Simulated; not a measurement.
# Neighbours in Al₂Cu, shell by shell

Khatyrkite (Al₂Cu) in the tetragonal space group I4/mcm, a = 6.084 Å and c = 4.832 Å. Cell and atoms were relaxed with PBE.

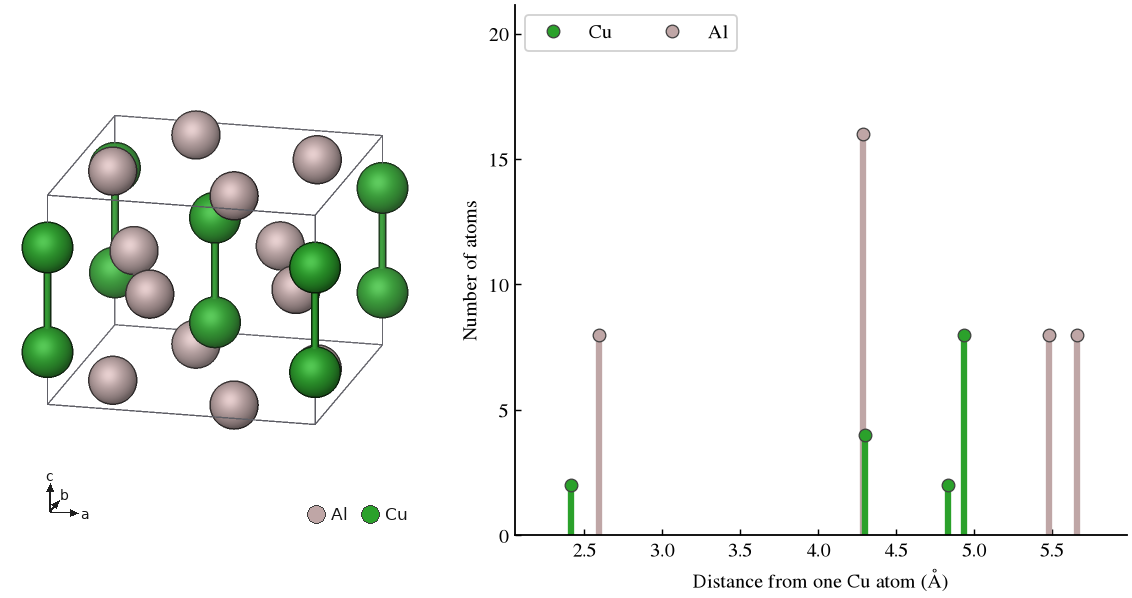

Counting outward from one Cu, the atoms come in shells: 2 Cu at 2.42 Å, 8 Al at 2.59 Å, 16 Al at 4.29 Å and 4 Cu at 4.30 Å. These are the distances at which a pair distribution function of the crystal peaks. The nearest atoms are Cu themselves.

```
distance (Å)  element  atoms
       2.416       Cu      2
       2.592       Al      8
       4.288       Al     16
       4.302       Cu      4
       4.832       Cu      2
       4.934       Cu      8
       5.482       Al      8
       5.663       Al      8
```

Measured cost: 5 s on 4 threads of AMD EPYC 9R45 (Zen 5), shared host (cell relaxation, PBE, Al2Cu, 6 atoms, k-mesh 8×8×8, cutoff 420 eV).
